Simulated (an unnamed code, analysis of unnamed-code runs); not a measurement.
**Does V_K go to the (111) surface of K2Te?**

Question: does neutral V_K prefer the (111) surface of K2Te or the inside, and by how much? The same defect is put at one site in each of several layers from the top towards the middle of one slab. Model: a cell of 36 host atoms with 1 K taken out.

Program: the unnamed code. Level of theory: plane-wave PAW DFT, PBE; a slab with vacuum, neutral defects. Results are calculated unless marked as measured.

### Step 1. The starting structure

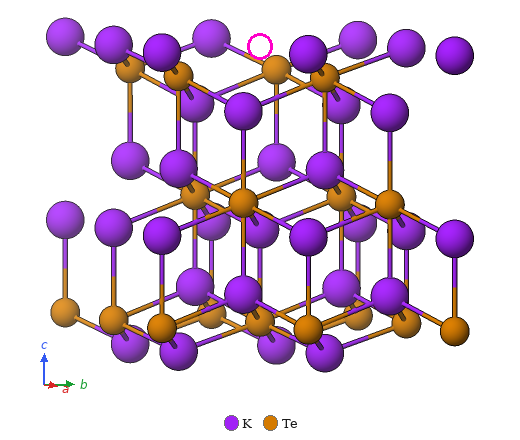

The starting structure, seen from the side, with the c axis up (potassium purple, tellurium orange). A ring marks the centre wherever it is empty. Bonds to atoms that aren't drawn are left out. Some periodic images of atoms are drawn too.

The cell holds 35 atoms: 23 K and 12 Te. Its edges and angles: a = 11.572 Å, b = 11.572 Å, c = 25.000 Å, α = 90.0°, β = 90.0°, γ = 60.0°. It derives from K2Te (space group Fm-3m), repeated 2×2×1. Vacuum lies along c. Nearest the centre at fractional (0.334, 0.333, 0.736): Te24 at 3.52 Å, Te15 at 3.52 Å, Te33 at 3.52 Å, K22 at 4.08 Å, K4 at 4.08 Å, K13 at 4.08 Å, K10 at 5.76 Å, K19 at 5.76 Å.

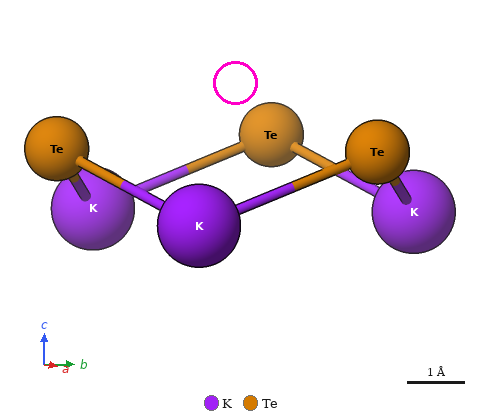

The atoms within 5 Å of the centre. A ring marks the centre wherever it is empty.

Structure file:

```xyz
35
Lattice="11.5716 0.0000 0.0000 5.7858 10.0213 0.0000 0.0000 0.0000 25.0000" Properties=species:S:1:pos:R:3
K     2.8964    1.6662    8.9441
K     0.0029   -0.0012   13.7162
K     5.7872    3.3390   11.2914
K     2.8959    1.6671   16.0630
K     0.0047   -0.0057    6.5958
Te    0.0017   -0.0041   17.3072
Te    5.7904    3.3376    7.7016
Te    2.8951    1.6686   12.5035
K     5.7904    6.6800    8.9415
K     2.8945    5.0076   13.7183
K     8.6821    8.3465   18.4002
K     8.6804    8.3504   11.2917
K     5.7864    6.6779   16.0651
K     2.8980    5.0028    6.6020
Te    2.8958    5.0060   17.3104
Te    8.6830    8.3487    7.6991
Te    5.7880    6.6781   12.5039
K     8.6851    1.6623    8.9427
K     5.7900   -0.0043   13.7144
K    11.5730    3.3332   18.4068
K    11.5738    3.3407   11.2907
K     8.6781    1.6672   16.0618
K     5.7900   -0.0013    6.6058
Te    5.7889   -0.0040   17.3060
Te   11.5762    3.3353    7.6994
Te    8.6817    1.6675   12.5018
K    11.5765    6.6782    8.9386
K     8.6815    5.0101   13.7160
K    14.4692    8.3466   18.4084
K    14.4689    8.3473   11.2920
K    11.5763    6.6771   16.0659
K     8.6833    5.0045    6.6082
Te    8.6808    5.0062   17.3076
Te   14.4694    8.3461    7.6977
Te   11.5750    6.6792   12.5029
```

The cell's shortest repeat is 11.6 Å.

### Step 2. The clean slab

The slab is cut stoichiometric, symmetric and without a dipole, at the in-plane lattice of the database's bulk structure, and all its atoms relax. Miller indices refer to pymatgen's conventional standard cell, whose axes can be ordered otherwise than in the space-group symbol.

File slab/input.yaml:

```yaml
crystal:
  lattice:
    - [5.785814, 0.0, 0.0]
    - [2.892907, 5.010662, 0.0]
    - [0.0, 0.0, 25.0]
  atoms:
    - { symbol: K, position: [0.3333333, 0.3333333, 0.3582771] }
    - { symbol: K, position: [0.0, 0.0, 0.547241] }
    - { symbol: K, position: [0.6666667, 0.6666667, 0.7362048] }
    - { symbol: K, position: [0.6666667, 0.6666667, 0.452759] }
    - { symbol: K, position: [0.3333333, 0.3333333, 0.6417229] }
    - { symbol: K, position: [0.0, 0.0, 0.2637952] }
    - { symbol: Te, position: [0.0, 0.0, 0.6889639] }
    - { symbol: Te, position: [0.6666667, 0.6666667, 0.3110361] }
    - { symbol: Te, position: [0.3333333, 0.3333333, 0.5] }
basis:
  ecutwfc: 420
  xc_grid: 2
hamiltonian:
  xc: pbe
kpoints:
  mp_grid: { grid: [4, 4, 1] }
scf:
  occupations: { method: fermi_dirac, width: 0.01 }
  max_iter: 80
relax:
  f_tol: 0.01
  max_steps: 100
  random_displacement: { amplitude: 0.03, seed: 2742 }
output:
  forces: true
  eigenvalues: true
```

Command:

```console
dft run input.yaml --threads 8 --pin off --max-ram 15073MiB --backend cpu --events-out ev --progress --plain --runs-dir out
```

Numbers of over 12 decimals in the logs are rounded to 6 here.

The log of the run:

```text
[... repeated set-up lines and file paths are left out, and long positions are rounded to six places ...]
The last accepted step is kept in <dir> (removed where the run ends without a failure and the disk answers)
Engine: dft, aarch64-unknown-linux-gnu
Pseudopotentials: kind: paw
Pseudopotential: K, paw, valence charge 9, recommended cutoff 420 eV (normal), K.paw
Pseudopotential: Te, paw, valence charge 16, recommended cutoff 420 eV (normal), Te.paw
Functional definition: PBE
  parameter kappa = 0.804
  parameter beta = 0.066725
  exchange = pbe_x(kappa = kappa, mu = beta*pi^2/3)
  correlation = pbe_c(beta = beta)
Crystal: 9 atoms, lattice volume = 724.769 Å³
Basis set: ecut = 420 eV, 14195 PW (Γ), exchange–correlation on 80×80×360 points (8 copies of the dense FFT grid, shifted against one another)
Bands: 62, of which v1, the nominal top of the filled ones, is band 51 counted from 1 (50 counted from 0)
Symmetry: 1 space group operations
k-points: 10 of 16 (time reversal used)
Non-local potential: K, projectors of the file, l = 0: 3, l = 1: 2, l = 2: 2
Non-local potential: Te, projectors of the file, l = 0: 2, l = 1: 2, l = 2: 2, l = 3: 2
PAW form: soft (Blöchl's): semilocal exchange-correlation on the pseudo side does not see the compensation charge
PAW one-centre angular grid: K, 110 points (default); XC on 64 Gauss nodes
PAW one-centre angular grid: Te, 590 points (default); XC on 64 Gauss nodes
Initial density: superposition of atomic densities (neutral atoms: chi_scale 0, normalization atom), corrected by the library's trained network
Initial wavefunctions: pseudopotential atomic-orbital guess
Functional: x = pbe(κ = 0.804, μ = 0.219515), c = pbe(β = 0.066725)
SCF iter   1: F=—  HF=-30175.387636 eV  |F-HF|=—  |Δ(HF+E_count)|=         —  Δρ=5.92e-4  dr2=2.13e-2  ethr=1.77e-3  ⟨swp⟩=11.9  Hψ=3355  notcnv=0
preconditioner: auto → Resta (q_TF=auto, 1.968 Å⁻¹)  ε∞=1.7  [insulator: Δε(μ)=2.071 eV  Ē_g=13.034 eV  σ=0.010 eV  W_gap=1.00  n_scr=92 (ndim 8)  ℏωp=10.7 eV  f_vac=0.485  D(μ)=0.00/eV (n_scr^D=0)  ε∞_Penn≈1.7  vacuum switching on, ρ_ref=1.2e-2 e/Å³]
SCF iter   2: F=—  HF=-30175.387266 eV  |F-HF|=—  |Δ(HF+E_count)|=   3.70e-4  Δρ=3.29e-4  dr2=3.42e-3  ethr=2.08e-5  ⟨swp⟩=4.0  Hψ=1355  notcnv=0  defer=63
SCF iter   3: F=—  HF=-30175.388174 eV  |F-HF|=—  |Δ(HF+E_count)|=   9.08e-4  Δρ=1.32e-4  dr2=3.99e-4  ethr=3.35e-6  ⟨swp⟩=3.6  Hψ=1163  notcnv=0  defer=63
SCF iter   4: F=—  HF=-30175.389431 eV  |F-HF|=—  |Δ(HF+E_count)|=   1.26e-3  Δρ=4.50e-5  dr2=3.37e-5  ethr=3.91e-7  ⟨swp⟩=4.6  Hψ=1227  notcnv=0  defer=63
SCF iter   5: F=—  HF=-30175.389457 eV  |F-HF|=—  |Δ(HF+E_count)|=   2.68e-5  Δρ=1.46e-5  dr2=2.96e-6  ethr=3.30e-8  ⟨swp⟩=2.5  Hψ=1119  notcnv=0  defer=63
[...]
SCF 1 converged in 7 iterations: F = -30175.389461 eV  dr2 = 4.18e-8
[...]
relax step   1: F+E_penalty+E_count = -30175.38946053 eV  Δ(F+E_penalty+E_count) = +0.000e0 eV  max|allowed force component| = 1.302e-1 eV/Å  Δτ_max = 0.0000 Å  (7 SCF iters, dr2 threshold 2.50e-6 eV, accepted)
[...]
relax step   2: F+E_penalty+E_count = -30175.39965886 eV  Δ(F+E_penalty+E_count) = -1.020e-2 eV  max|allowed force component| = 3.783e-2 eV/Å  Δτ_max = 0.0558 Å  (6 SCF iters, dr2 threshold 1.06e-6 eV, accepted)
[...]
relax step   4: F+E_penalty+E_count = -30175.40233710 eV  Δ(F+E_penalty+E_count) = -2.678e-3 eV  max|allowed force component| = 8.043e-3 eV/Å  Δτ_max = 0.0284 Å  (6 SCF iters, accepted)
SCF converged after 6 iterations
Free energy (F): -30175.402337 eV
Harris-Foulkes:  -30175.402337 eV  (|F-HF|=2.18e-9)
Internal energy: -30175.402337 eV  (E = F + TS)
E sigma→0 (E₀):  -30175.402337 eV
Fermi energy:    0.994221 eV
--- Per-component energies (eV) ---
  E_band       = -1923.591807
  E_kinetic    = 2064.907314
  E_local      = -36085.042424  (includes V_loc(G=0)·N_el)
  E_nonlocal   = -853.115421
  E_hartree    = 17784.349466
  E_xc         = -1183.986345
  E_vxc        = -1301.909809  (∫ρ·V_xc dr)
  E_paw        = -18680.247790  (= ΣΔE_a)
  E_vpaw       = -1317.118546  (= ΣTr[D̂ρ^β])
  E_aug_tail   = -0.000556  (compensation charges beyond the density's cutoff)
  E_ewald      = 6777.733418
  E_smearing   = -0.000000  (= −TS)
  E_closure    = 0.000000  (closes the sum)
  Σ components = -30175.402337   (vs F -30175.402337, Δ=0.00e0)
--- Forces (eV/Å), atoms counted from 1 ---
  atom   1  K     -0.00234800     0.00183390     0.00115387
  atom   2  K      0.00121037     0.00314239    -0.00123911
  atom   3  K      0.00457601     0.00804395     0.00232284
  atom   4  K     -0.00121850    -0.00030781     0.00171344
  atom   5  K     -0.00030389    -0.00516226     0.00205404
  atom   6  K      0.00380270     0.00325633    -0.00289566
  atom   7  Te    -0.00454705    -0.00481383    -0.00371431
  atom   8  Te    -0.00110443    -0.00434277     0.00401626
  atom   9  Te    -0.00006417    -0.00163732    -0.00331423
  max |Σ_I F_I| component: 9.71e-5 eV/Å
--- Band table (eV; the first three rows and the last of 10) ---
  k-point 0: bands = ["-34.3091", "-34.3079", "-34.3079", "-34.3041", [... 54 left out ...] "4.8597", "4.8605", "4.8764", "4.8777"]
  k-point 1: bands = ["-34.3091", "-34.3080", "-34.3079", "-34.3041", [... 54 left out ...] "4.6012", "4.6517", "4.9087", "5.1245"]
  [... further k-points left out ...]
--- Relaxed structure (4 steps of the walk, 3 accepted, 0 SCFs on fresh bases) ---
  F+E_penalty+E_count = -30175.40233710 eV   max|allowed force component| = 8.043e-3 eV/Å
  atoms:
    - { symbol: K, position: [0.334639, 0.332195, 0.357699] }
    - { symbol: K, position: [0.001046, -0.000899, 0.548686] }
    - { symbol: K, position: [0.667494, 0.665369, 0.736117] }
    - { symbol: K, position: [0.667851, 0.666005, 0.451625] }
    - { symbol: K, position: [0.333879, 0.333723, 0.642541] }
    - { symbol: K, position: [0.000630, -0.001384, 0.264178] }
    - { symbol: Te, position: [0.000887, -4.6326799479673514e-5, 0.692347] }
    - { symbol: Te, position: [0.667477, 0.665886, 0.307934] }
    - { symbol: Te, position: [0.334350, 0.332768, 0.500182] }
```

Elapsed: 25 s, on 8 threads of Arm Neoverse V1, shared host; peak memory 1.8 GiB.

Relaxation path:

```csv
step,energy less that of the first step (eV),largest force component (eV/Å)
1,0.0000,0.1302
2,-0.0102,0.0378
3,-0.0083,0.0772
4,-0.0129,0.0080
```

Relaxation step 3 was tried and not accepted.

The atoms that moved most (Å, from the sites as typed, ahead of the random displacement, the mean shift of all atoms taken out):

```csv
atom,dx,dy,dz,length
Te8,-0.001,0.000,-0.081,0.081
Te7,0.002,0.003,0.081,0.081
K2,0.000,-0.001,0.032,0.033
K4,0.002,0.000,-0.032,0.032
K1,0.001,-0.002,-0.018,0.018
K5,0.001,0.006,0.017,0.018
K6,-0.004,-0.003,0.006,0.008
K3,-0.002,-0.003,-0.006,0.007
```

With the common shift taken out, atoms move by up to 0.08 Å from the bulk-cut sites, and by up to 0.08 Å along the normal.

On a dense mesh the slab's energy differs by under 1 meV an atom, so the sampling is kept; the layers are compared at one sampling, where most of this error should cancel, which was not tested.

### Step 3. Does the supercell reconstruct?

The clean supercell is relaxed from displaced atoms, since a reconstruction that only the larger cell allows would otherwise be counted to the defect.

File pristine.relax/input.yaml:

```yaml
crystal:
  lattice:
    - [11.571628, 0.0, 0.0]
    - [5.785814, 10.021324, 0.0]
    - [0.0, 0.0, 25.0]
  atoms:
    - { symbol: K, position: [0.1673195, 0.16609769, 0.35769851] }
    - { symbol: K, position: [0.00052312, -0.00044969, 0.54868632] }
    - { symbol: K, position: [0.33374693, 0.33268456, 0.73611727] }
    - { symbol: K, position: [0.33392537, 0.33300243, 0.45162506] }
[... 26 atom lines left out ...]
    - { symbol: K, position: [0.83392537, 0.83300243, 0.45162506] }
    - { symbol: K, position: [0.66693963, 0.66686151, 0.64254143] }
    - { symbol: K, position: [0.50031479, 0.4993078, 0.26417766] }
    - { symbol: Te, position: [0.50044375, 0.49997684, 0.69234713] }
    - { symbol: Te, position: [0.83373872, 0.83294318, 0.30793377] }
    - { symbol: Te, position: [0.6671748, 0.6663841, 0.50018164] }
basis:
  ecutwfc: 420
  xc_grid: 2
hamiltonian:
  xc: pbe
kpoints:
  mp_grid: { grid: [2, 2, 1] }
scf:
  occupations: { method: fermi_dirac, width: 0.01 }
  max_iter: 100
output:
  forces: true
relax:
  f_tol: 0.015
  max_steps: 80
  random_displacement: { amplitude: 0.05, seed: 2751 }
```

The log of the run:

```text
[...]
Crystal: 36 atoms, lattice volume = 2899.076 Å³
Basis set: ecut = 420 eV, 56585 PW (Γ), exchange–correlation on 160×160×360 points (8 copies of the dense FFT grid, shifted against one another)
Bands: 245, of which v1, the nominal top of the filled ones, is band 204 counted from 1 (203 counted from 0)
Symmetry: 1 space group operations
k-points: 4
[...]
SCF iter   1: F=—  HF=-120701.528039 eV  |F-HF|=—  |Δ(HF+E_count)|=         —  Δρ=5.88e-4  dr2=8.08e-2  ethr=1.77e-3  ⟨swp⟩=7.8  Hψ=4452  notcnv=0  defer=57
[...]
SCF iter   6: F=-120701.536062 eV  HF=-120701.536061 eV  |F-HF|=1.09e-6  |Δ(HF+E_count)|=   1.06e-5  Δρ=3.86e-6  dr2=8.28e-7  ethr=1.38e-9  ⟨swp⟩=5.0  Hψ=2848  notcnv=0
SCF 1 converged in 6 iterations: F = -120701.536062 eV  dr2 = 8.28e-7
[...]
- { symbol: Te, position: [0.000761, -0.000343, 0.692117] }
    - { symbol: Te, position: [0.334276, 0.333117, 0.307894] }
    - { symbol: Te, position: [0.167344, 0.166574, 0.499971] }
    - { symbol: K, position: [0.167506, 0.666652, 0.357490] }
    - { symbol: K, position: [0.000695, 0.499763, 0.548562] }
[...]
- { symbol: Te, position: [0.000888, 0.499605, 0.692247] }
    - { symbol: Te, position: [0.334224, 0.833163, 0.307795] }
    - { symbol: Te, position: [0.167403, 0.666455, 0.499983] }
[...]
- { symbol: Te, position: [0.500874, -0.000332, 0.692069] }
    - { symbol: Te, position: [0.834387, 0.332894, 0.307804] }
    - { symbol: Te, position: [0.667459, 0.166468, 0.499900] }
[...]
- { symbol: K, position: [0.834360, 0.832957, 0.736165] }
    - { symbol: K, position: [0.834309, 0.833021, 0.451509] }
    - { symbol: K, position: [0.667660, 0.666362, 0.642465] }
    - { symbol: K, position: [0.501113, 0.499452, 0.264157] }
    - { symbol: Te, position: [0.500807, 0.499623, 0.692131] }
    - { symbol: Te, position: [0.834408, 0.832901, 0.307735] }
    - { symbol: Te, position: [0.667444, 0.666570, 0.499944] }
[key lines of the parts left out:]
SCF converged after 2 iterations
Free energy (F): -120701.609521 eV
Fermi energy:    0.995697 eV
```

Run time: 96 s. Hardware: 8 threads; peak memory 11 GiB; 12 min of CPU time.

Atoms end at most 0.01 Å from the small cell's positions, so the small cell's structure is at least a local minimum.

(Continued in part 2 of 3.)

[Logs are printed without paths, hosts, clocks, repeated set-up lines and the standing remarks that a program may print on its own settings, such as how far it seeks lower states.]

[Hosts, paths, dates, database ids (printed as entryN), source tags and the programs' standing remarks are cut or masked in the printed files.]

[Maps of the electrostatic potential energy from the unnamed code leave out the sawtooth potential of an applied field or a dipole correction, so their vacuum need not be flat.]
